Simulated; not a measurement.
# F_N in GaN (P6_3mc): charge-transition levels and formation energies, part 2 of 2

Aim: at which Fermi levels does F_N in GaN (P6_3mc) change its charge? The model is a cell of 72 host atoms with 1 N taken out and 1 F put in.

Place-levels on r2SCAN runs: charge-transition levels and formation energies with image-charge correction and potential alignment at the atomic sites; PAW set soft_1.

So far. Step 3 (Levels against the band edges, r2SCAN): The host's formation energy from the elements is -0.653 eV per atom; it sets how far the chemical potentials can move.

## 3. Levels against the band edges, r2SCAN (continued)

Limit set by the element alone; other compounds of these elements are not counted. Chemical potentials from the elements' reference states: Ga 0.00 eV, N -1.31 eV, F 0.00 eV. Formation energy by charge state (Ga-rich; gap 2.35 eV):

| charge | at valence top (eV) | at conduction bottom (eV) | correction included (eV) |
| --- | --- | --- | --- |
| +2 | -4.84 | -0.14 | 0.74 |
| +1 | -2.56 | -0.21 | 0.20 |
| 0 | -0.64 | -0.64 | 0.00 |
| −1 | 2.16 | -0.19 | -0.51 |

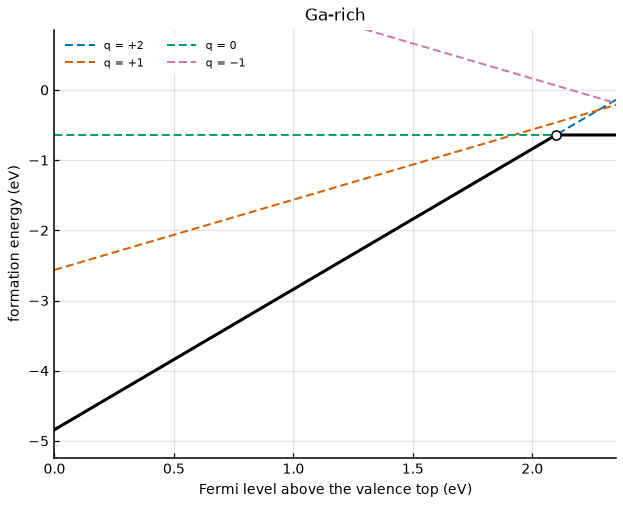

Formation energy against Fermi level; the thick line follows the lowest charge state and circles mark the transition levels.

Limit set by the element alone; other compounds of these elements are not counted. Chemical potentials from the elements' reference states: N 0.00 eV, Ga -1.31 eV, F 0.00 eV. Formation energies (N-rich), with the Fermi level at the valence top and at the conduction bottom (gap 2.35 eV):

```csv
charge,at valence top (eV),at conduction bottom (eV),correction included (eV)
+2,-3.53,1.17,0.74
+1,-1.26,1.09,0.20
0,0.66,0.66,0.00
−1,3.47,1.12,-0.51
```

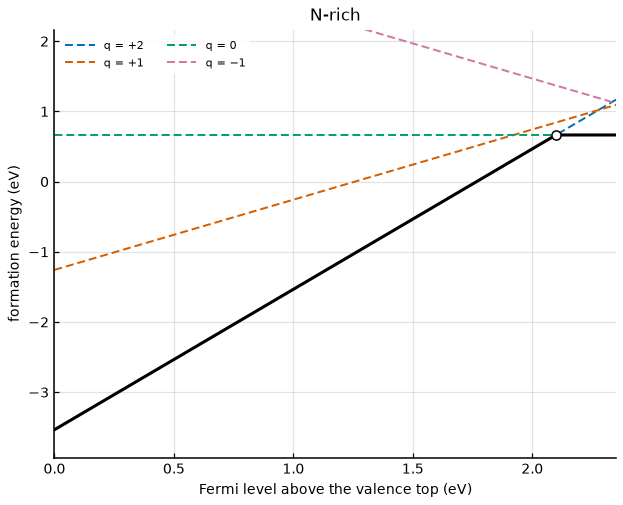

Formation energy against Fermi level; the thick line follows the lowest charge state and circles mark the transition levels.

## 4. Effect of the sampling

The relaxations' own energies give the levels at their sampling, for comparison.

levels.relax_mesh.yaml

```yaml
host:
  run: host.relax.run
states: [qm1_M1.relax.run, q0.relax.run, qp1_M1.relax.run, qp2.relax.run]
chemical_potentials:
  "N":
    energy: -384.814403
    dataset: "<sha256 of the dataset>"
  F:
    energy: -806.862156
    dataset: "<sha256 of the dataset>"
```

On the command line:

```bash
> dft place-levels levels.relax_mesh.yaml -- --threads 4 --pin off --max-ram 15073MiB
```

Log:

```text
(+2/+1) 2.388 eV above the valence edge, in the conduction band; not on the lower envelope
[...]
formation energy of charge +2: -3.507 eV with the Fermi level at the valence edge
formation energy of charge +1: -1.119 eV with the Fermi level at the valence edge
formation energy of charge 0: +0.903 eV with the Fermi level at the valence edge
formation energy of charge -1: +3.689 eV with the Fermi level at the valence edge
  edges by r2scan, gap 2.361 eV; the host is sampled to repeats of 14.10 Å
[... the lines on each state left out ...]
```

Elapsed: 0.16 s, on 4 threads of Arm Neoverse V1, shared host.

Levels between neighbouring charges, in eV above the valence top:

```
                        gap (eV)  (+2/+1)  (+1/0)  (0/−1)
one point at (¼, ¼, ¼)      2.36     2.39    2.02    2.79
  a 2×2×2 shifted mesh      2.35     2.28    1.92    2.80
```

Going from one point at (¼, ¼, ¼) to a 2×2×2 shifted mesh moves the levels that carry no band-filling term by up to 0.11 eV and formation energies against the elements by up to 0.24 eV; band-filling terms, which differ between samplings, are in these energies.

## 5. Summary of results

| Property | Result |
| --- | --- |
| gap of the host | 2.35 eV (r2SCAN) |
| level (plus 2/plus 1) | 2.28 eV above the valence top, not a change between lowest states |
| level (plus 1/0) | 1.92 eV above the valence top, not a change between lowest states |
| level (0/minus 1) | 2.80 eV above the valence top, past the conduction bottom (3.48 eV above the valence top without the band-filling term) |
| level (plus 2/0) | 2.10 eV above the valence top |
| lowest of the charges placed, just above the valence top (0.02 eV) | +2 |
| lowest of the charges placed, just below the conduction bottom (0.02 eV) | 0 |
| lowest formation energy at mid-gap of the charges run, Ga-rich | -2.49 eV |
| lowest formation energy at mid-gap of the charges run, N-rich | -1.18 eV |

**Reading.** Of the charges placed (−1, 0, +1 and +2), the lowest changes at 2.10 eV (+2/0) above the valence top, in a gap of 2.35 eV. (+2/0) lies nearer to a band edge than the share of the finite-size correction in it (0.37 eV), and that correction holds for a localised charge alone. (+2/0) passes over charge +1, which lies 0.18 eV above the two there; a lower structure or spin state of it, if missed, would change that. Charges above +2 were not placed, so these runs say nothing of levels that involve them. States placed: +2 at 0 μB; +1 at 1 μB; 0 at 0 μB; −1 at 1 μB. Other spin states or structures, where not listed, weren't placed. The program finds carriers beyond a band edge of the host and adds a band-filling term at charge −1 (-0.68 eV); steps to such a charge show no bound level, and a defect level inside a band would be read the same way. At charge −1 and 0 the atom put in ends up to 1.3 Å from its starting place, so the name tells the start alone and the levels can join different sites. F is taken at its element; compounds, which aren't counted here, bound the chemical potentials and would shift these formation energies. The lowest formation energy (Ga-rich) is negative across the gap, so the defect would form by itself: these chemical potentials lie beyond what competing compounds allow, or the host is unstable against it. Going from one point at (¼, ¼, ¼) to a 2×2×2 shifted mesh moves the levels that carry no band-filling term by up to 0.11 eV and formation energies against the elements by up to 0.24 eV; band-filling terms, which differ between samplings, are in these energies. The program doubts the alignment of potentials for at least one state, a sign that the cell is small. Limits: r2SCAN makes the gap too small and tends to spread out bound carriers; where a gas molecule sets a chemical potential or the host's formation energy, its binding is uncorrected; force components of up to 0.19 eV/Å remain in a run at the final settings.

Computed beside measured:

```
                             quantity  measured           r2SCAN
band gap (least gap of the host) (eV)      3.51  2.35 (-1.16 eV)
```

Measured values from arxiv:1708.04036 (2017).

Verdict: The band gap is off by -1.16 eV: a clear miss. Local and semilocal functionals usually give gaps below the measured ones. Zero-point and thermal motion shift the measured gap.

[Logs are printed without paths, hosts, clocks, repeated set-up lines and the standing remarks that a program may print on its own settings, such as how far it seeks lower states.]

[Hosts, paths, dates, database ids (printed as entryN), source tags and the programs' standing remarks are cut or masked in the printed files.]

[Where a table of states has a column of steps, it counts the stored structures, which are thinned; the runs took as many ionic steps or more.]

[A defect's name tells the site on which it was built; relaxed atoms can leave that site.]

[For some hosts the program warned that the k-mesh of the response run may be too coarse for force constants and the static dielectric constant; such warnings are not shown here.]
